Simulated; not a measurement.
# C2H7AlBFO: single points with varied inputs, part 2 of 2

Gaussian basis; the settings change from run to run. Earlier steps stand in the parts before.

## Step 6: LC-wPBE/ANO-RCC-VTZP

Set apart from the defaults: charge -1, multiplicity 2, restricted open-shell orbitals.

The input, in.yaml:

```yaml
crystal:
  periodic: [false, false, false]
  atoms:
    - {symbol: B, position_ang: [0.286743, -0.922781, -0.977492]}
    - {symbol: C, position_ang: [0.705695, -0.694573, 0.688552]}
    - {symbol: C, position_ang: [-0.353714, 0.215159, 0.852216]}
    - {symbol: O, position_ang: [-1.416178, -0.097194, 1.543010]}
    - {symbol: F, position_ang: [0.556869, 0.469403, -1.566358]}
    - {symbol: Al, position_ang: [-0.258120, 1.758329, -0.502658]}
    - {symbol: H, position_ang: [-0.873763, -1.173824, -1.172651]}
    - {symbol: H, position_ang: [1.079216, -1.706273, -1.422303]}
    - {symbol: H, position_ang: [0.690533, -1.633077, 1.250404]}
    - {symbol: H, position_ang: [1.695887, -0.253400, 0.601625]}
    - {symbol: H, position_ang: [-1.304040, -0.942309, 2.010303]}
    - {symbol: H, position_ang: [0.861790, 2.818431, -0.134210]}
    - {symbol: H, position_ang: [-1.650719, 2.127307, -1.155738]}
basis:
  gaussian: {orbitals: ANO-RCC-VTZP}
total_charge: -1
magnetization: {spin_polarized: false, initial_magnetization: 1}
hamiltonian: {xc: {name: LC-wPBE}}
output: {forces: true}
```

Launch:

```
> dft run in.yaml --threads 4 --pin off --events-out ev --progress --plain --max-ram 10444MiB
```

Output (excerpt; [...] marks lines left out):

```text
Functional definition: LC-wPBE
  name "LC-wPBE"
  cite "Vydrov & Scuseria, J. Chem. Phys. 125, 234109 (2006) doi:10.1063/1.2409292"
  cite "Heyd & Scuseria, J. Chem. Phys. 120, 7274 (2004) doi:10.1063/1.1668634"
  cite "Ernzerhof & Perdew, J. Chem. Phys. 109, 3313 (1998) doi:10.1063/1.476928"
  cite "Perdew, Burke & Ernzerhof, Phys. Rev. Lett. 77, 3865 (1996) doi:10.1103/PhysRevLett.77.3865"
  parent pbe
[...]
1895 factors; their error is unknown
690 factors; integrals over basis functions are off by at most 2.8e-5 eV
[...]
mean field -14239.77544218 eV, -523.3020954337 hartree, gradient 7.9e-5 eV, S^2 0.750000; 2 other end points of the search recorded, 0 dependent functions left out
[...]
reference -14239.77544220 eV, -523.3020954343 hartree; 28, 27 occupied and 254, 255 virtual orbitals, 1895 factors
Total energy: -14239.77544220 eV, -523.3020954343 hartree
Relativity: scalar
[...]
Atom 3 at    -1.416178    -0.097194     1.543010 Å, force    -3.096754    -1.627628     2.355075 eV/Å
Atom 4 at     0.556869     0.469403    -1.566358 Å, force     0.354375     0.349155    -0.674947 eV/Å
Atom 5 at    -0.258120     1.758329    -0.502658 Å, force    -0.227168    -1.841943     1.726453 eV/Å
Atom 6 at    -0.873763    -1.173824    -1.172651 Å, force    -0.125157    -0.176090    -0.015263 eV/Å
Atom 7 at     1.079216    -1.706273    -1.422303 Å, force     0.284073    -0.096190    -0.870568 eV/Å
Atom 8 at     0.690533    -1.633077     1.250404 Å, force     0.075465     0.013594     0.202970 eV/Å
Atom 9 at     1.695887    -0.253400     0.601625 Å, force     0.254931    -0.057207     0.407259 eV/Å
Atom 10 at    -1.304040    -0.942309     2.010303 Å, force     0.055810     0.399087    -0.307198 eV/Å
Atom 11 at     0.861790     2.818431    -0.134210 Å, force     0.153755     0.391788    -0.332960 eV/Å
Atom 12 at    -1.650719     2.127307    -1.155738 Å, force    -0.125556     0.408727    -0.271488 eV/Å
Dipole moment:     0.050144    -0.198895     0.379631 e Å
```

Run time: 19 s. Hardware: 4 threads, shared host; peak memory 1.3 GiB.

Largest force 5.159 eV/Å.

## Step 7: B97M-V/cc-pVTZ-DK

Set apart from the defaults: charge +1, multiplicity 2, density fitting with cc-pVTZ-jkfit, high accuracy.

Changes to in.yaml since step 6:

```diff
@@ -17,6 +17,6 @@
 basis:
-  gaussian: {orbitals: ANO-RCC-VTZP}
-total_charge: -1
-magnetization: {spin_polarized: false, initial_magnetization: 1}
-hamiltonian: {xc: {name: LC-wPBE}}
-output: {forces: true}
+  gaussian: {orbitals: cc-pVTZ-DK, fitting: {mean_field: cc-pVTZ-jkfit}}
+total_charge: 1
+magnetization: {spin_polarized: true, initial_magnetization: 1}
+hamiltonian: {xc: {name: B97M-V}}
+accuracy: high
```

The command is unchanged.

Output (excerpt; [...] marks lines left out):

```text
Functional definition: B97M-V
  name "B97M-V"
  cite "Mardirossian & Head-Gordon, J. Chem. Phys. 142, 074111 (2015) doi:10.1063/1.4907719"
  cite "Becke, J. Chem. Phys. 107, 8554 (1997) doi:10.1063/1.475007"
  cite "Vydrov & Van Voorhis, J. Chem. Phys. 133, 244103 (2010) doi:10.1063/1.3521275"
  # Of w^i u^j: cxij and so on, Table III.
[...]
  gx(w, u) = cx00 + cx01*u + cx02*u^2 + (cx10 + cx11*u)*w
  gss(w, u) = css00 + css02*u^2 + css10*w + (css32*w^3 + css42*w^4)*u^2
  gos(w, u) = cos00 + cos01*u + cos03*u^3 + cos10*w + cos32*w^3*u^2
[...]
      + integral(e_c_pw_mod_opposite_spin*gos(b97_w_opposite, b97_u_opposite)) + vv10(b, c)
726 factors; integrals over basis functions are off by at most 8.3e-1 eV
[...]
mean field -14232.80584991 eV, -523.0459676420 hartree, gradient 5.6e-8 eV, S^2 0.754082; 7 other end points of the search recorded, 0 dependent functions left out
reference -14232.80585775 eV, -523.0459679301 hartree; 27, 26 occupied and 255, 256 virtual orbitals, 726 factors
Total energy: -14232.80585775 eV, -523.0459679301 hartree
Relativity: scalar
```

It took 2.1 min on 4 threads, shared host; peak memory 1.7 GiB.

⟨S²⟩ 0.754.

## Step 8: BHLYP/6-31G*

This run has unrestricted orbitals, D4 dispersion.

Changes to in.yaml since step 7:

```diff
@@ -17,6 +17,4 @@
 basis:
-  gaussian: {orbitals: cc-pVTZ-DK, fitting: {mean_field: cc-pVTZ-jkfit}}
-total_charge: 1
-magnetization: {spin_polarized: true, initial_magnetization: 1}
-hamiltonian: {xc: {name: B97M-V}}
-accuracy: high
+  gaussian: {orbitals: "6-31G*"}
+magnetization: {spin_polarized: true, initial_magnetization: 0}
+hamiltonian: {xc: {name: BHLYP}, dispersion: d4}
```

Same command.

Output:

```text
Functional definition: BHLYP
  name "BHLYP"
  cite "Becke, J. Chem. Phys. 98, 1372 (1993) doi:10.1063/1.464304"
  cite "Becke, Phys. Rev. A 38, 3098 (1988) doi:10.1103/PhysRevA.38.3098"
  cite "Lee, Yang & Parr, Phys. Rev. B 37, 785 (1988) doi:10.1103/PhysRevB.37.785"
  parameter a = 0.5
  exchange = (1 - a)*b88_x + a*exact_x
  correlation = lyp_c
1071 factors; integrals over basis functions are off by at most 1.0e-3 eV
mean field evaluation 1: about -14218.5747 eV, gradient 2.7e1 eV
mean field evaluation 2: about -14219.7221 eV, gradient 2.3e1 eV
mean field evaluation 4: about -14221.4527 eV, gradient 1.4e0 eV
mean field evaluation 8: about -14221.4983 eV, gradient 3.1e-2 eV
mean field evaluation 16: about -14221.4983 eV, gradient 3.9e-5 eV
mean field -14221.49828029 eV, -522.6304221230 hartree, gradient 3.9e-5 eV, S^2 0.000000; 0 other end points of the search recorded, 0 dependent functions left out
reference -14221.49847312 eV, -522.6304292094 hartree; 27, 27 occupied and 81, 81 virtual orbitals, 1071 factors
Total energy: -14221.84677818 eV, -522.6432291840 hartree
```

Run time: 1.9 s. Hardware: 4 threads, shared host; peak memory 0.32 GiB.

⟨S²⟩ 0.000.

## Step 9: r2SCAN/x2c-TZVPPall

Options: charge -1, multiplicity 2, D3(BJ) dispersion.

Changes to in.yaml since step 8:

```diff
@@ -17,4 +17,6 @@
 basis:
-  gaussian: {orbitals: "6-31G*"}
-magnetization: {spin_polarized: true, initial_magnetization: 0}
-hamiltonian: {xc: {name: BHLYP}, dispersion: d4}
+  gaussian: {orbitals: x2c-TZVPPall}
+total_charge: -1
+magnetization: {spin_polarized: true, initial_magnetization: 1}
+hamiltonian: {xc: {name: r2SCAN}, dispersion: d3bj}
+output: {forces: true}
```

The command is unchanged.

Output (excerpt; [...] marks lines left out):

```text
Warning: the engine holds no damping parameters fitted to this dispersion correction and functional, so the run takes those fitted to r2scan beside the three-body term, which d3bj leaves out (hamiltonian.dispersion, under Limitations)
Functional definition: r2SCAN
  name "r2SCAN"
  cite "Furness, Kaplan, Ning, Perdew & Sun, J. Phys. Chem. Lett. 11, 8208 (2020) doi:10.1021/acs.jpclett.0c02405"
  cite "Furness, Kaplan, Ning, Perdew & Sun, J. Phys. Chem. Lett. 11, 9248 (2020) doi:10.1021/acs.jpclett.0c03077"
  parent r2scan
[...]
1517 factors; their error is unknown
[...]
mean field -14241.41937471 eV, -523.3625088397 hartree, gradient 5.8e-5 eV, S^2 0.757492; 1 other end points of the search recorded, 0 dependent functions left out
[...]
reference -14241.41939560 eV, -523.3625096074 hartree; 28, 27 occupied and 267, 268 virtual orbitals, 1517 factors
Total energy: -14241.50042148 eV, -523.3654872536 hartree
Relativity: scalar
[...]
Atom 2 at    -0.353714     0.215159     0.852216 Å, force     1.276822     4.314759    -1.143063 eV/Å
Atom 3 at    -1.416178    -0.097194     1.543010 Å, force    -3.091314    -1.250272     1.995829 eV/Å
Atom 4 at     0.556869     0.469403    -1.566358 Å, force     0.378777     0.387350    -0.627735 eV/Å
Atom 5 at    -0.258120     1.758329    -0.502658 Å, force    -0.181515    -1.549617     1.518000 eV/Å
Atom 6 at    -0.873763    -1.173824    -1.172651 Å, force    -0.130254    -0.186385     0.013335 eV/Å
Atom 7 at     1.079216    -1.706273    -1.422303 Å, force     0.327546    -0.089100    -0.815688 eV/Å
Atom 8 at     0.690533    -1.633077     1.250404 Å, force     0.078915    -0.095338     0.310076 eV/Å
Atom 9 at     1.695887    -0.253400     0.601625 Å, force     0.331647    -0.050129     0.304383 eV/Å
Atom 10 at    -1.304040    -0.942309     2.010303 Å, force     0.123568     0.062172    -0.125071 eV/Å
Atom 11 at     0.861790     2.818431    -0.134210 Å, force     0.203214     0.359170    -0.333590 eV/Å
Atom 12 at    -1.650719     2.127307    -1.155738 Å, force    -0.178932     0.383408    -0.228282 eV/Å
Dipole moment:     0.018753    -0.283078     0.420263 e Å
```

It took 10 s on 4 threads, shared host; peak memory 0.61 GiB.

Largest force 4.643 eV/Å, ⟨S²⟩ 0.757.

## Step 10: PBE/cc-pVDZ

Set apart from the defaults: multiplicity 3, a grid of angular degree 23, the search for lower states set to full.

Changes to in.yaml since step 9:

```diff
@@ -17,6 +17,6 @@
 basis:
-  gaussian: {orbitals: x2c-TZVPPall}
-total_charge: -1
-magnetization: {spin_polarized: true, initial_magnetization: 1}
-hamiltonian: {xc: {name: r2SCAN}, dispersion: d3bj}
+  gaussian: {orbitals: cc-pVDZ, final_grid: {core_spheres: 8, valence_spheres: 7, degree: 23}}
+magnetization: {spin_polarized: true, initial_magnetization: 2}
+hamiltonian: {xc: {name: PBE}}
+scf: {lower_state_search: full}
 output: {forces: true}
```

Same command.

Output (excerpt; [...] marks lines left out):

```text
Functional definition: PBE
  name "PBE"
  cite "Perdew, Burke & Ernzerhof, Phys. Rev. Lett. 77, 3865 (1996) doi:10.1103/PhysRevLett.77.3865"
  parent pbe
[...]
1444 factors; their error is unknown
[...]
mean field -14209.10343140 eV, -522.1749198279 hartree, gradient 1.8e-5 eV, S^2 2.003973; 11 other end points of the search recorded, 0 dependent functions left out
[...]
reference -14209.10348016 eV, -522.1749216197 hartree; 28, 26 occupied and 95, 97 virtual orbitals, 1444 factors
Total energy: -14209.10348016 eV, -522.1749216197 hartree
Atom 0 at     0.286743    -0.922781    -0.977492 Å, force     0.437799    -1.086762     0.742662 eV/Å
Atom 1 at     0.705695    -0.694573     0.688552 Å, force     2.202602    -1.994507    -3.492177 eV/Å
Atom 2 at    -0.353714     0.215159     0.852216 Å, force    -1.809392     2.894329     1.107076 eV/Å
Atom 3 at    -1.416178    -0.097194     1.543010 Å, force    -1.847080     0.283668     1.024961 eV/Å
Atom 4 at     0.556869     0.469403    -1.566358 Å, force     0.422633     0.049074    -0.305874 eV/Å
Atom 5 at    -0.258120     1.758329    -0.502658 Å, force     0.109278     0.734483     0.253873 eV/Å
Atom 6 at    -0.873763    -1.173824    -1.172651 Å, force    -0.451973    -0.135946     0.140896 eV/Å
Atom 7 at     1.079216    -1.706273    -1.422303 Å, force     0.685305    -0.315941    -0.539713 eV/Å
Atom 8 at     0.690533    -1.633077     1.250404 Å, force    -0.086497    -0.084806     0.794529 eV/Å
Atom 9 at     1.695887    -0.253400     0.601625 Å, force     0.758682     0.073243     0.285763 eV/Å
Atom 10 at    -1.304040    -0.942309     2.010303 Å, force    -0.188676    -0.560652    -0.003608 eV/Å
Atom 11 at     0.861790     2.818431    -0.134210 Å, force     0.225146     0.145363    -0.005148 eV/Å
Atom 12 at    -1.650719     2.127307    -1.155738 Å, force    -0.457827    -0.001547    -0.003241 eV/Å
Dipole moment:    -0.053092    -0.275759     0.581903 e Å
```

Wall time 8.5 s (4 threads, shared host); peak memory 0.36 GiB.

Largest force 4.585 eV/Å, dipole 3.10 D, ⟨S²⟩ 2.004.

## Step 11: The runs in one table

```csv
level,charge,multiplicity,geometry,functions,energy (eV),time
revPBE/pcseg-2,0,1,relaxed,282,-14225.184,1.6 s
r2SCAN/def2-TZVPD,0,1,relaxed,297,-14224.603,5.5 s
SPW92/6-31G*,0,1,relaxed,108,-14136.114,0.35 s
wB97/x2c-TZVPPall,0,1,shaken,295,-14243.067,6 s
LC-wPBE/ANO-RCC-VTZP,-1,2,relaxed,282,-14239.775,19 s
B97M-V/cc-pVTZ-DK,1,2,relaxed,282,-14232.806,2.1 min
BHLYP/6-31G*,0,1,relaxed,108,-14221.847,1.9 s
r2SCAN/x2c-TZVPPall,-1,2,relaxed,295,-14241.500,10 s
PBE/cc-pVDZ,0,3,relaxed,123,-14209.103,8.5 s
```

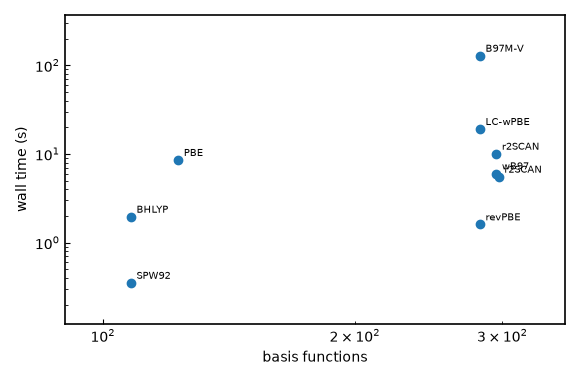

Wall time against the number of basis functions (shared host).

## Step 12: What came out

This closing draws on all 2 parts.

| quantity | value |
| --- | --- |
| runs | 9 |
| quickest | SPW92/6-31G*, 0.35 s |
| slowest | B97M-V/cc-pVTZ-DK, 2.1 min |
| spread of total energies, same state and geometry | 89.1 eV |
| dipole, same state and geometry | 4.07 to 4.24 D |

**Reading.** B97M-V/cc-pVTZ-DK took 364 times as long as SPW92/6-31G*. The jobs differ in tasks and options as well as level. The totals spread over 89 eV; they can't be compared across methods or bases. At the PBE0-D4/def2-TZVP geometry and in the same state, runs without warnings or point charges leave forces up to 1.08 eV/Å (SPW92/6-31G*), against 5.9 eV/Å where the atoms were moved.
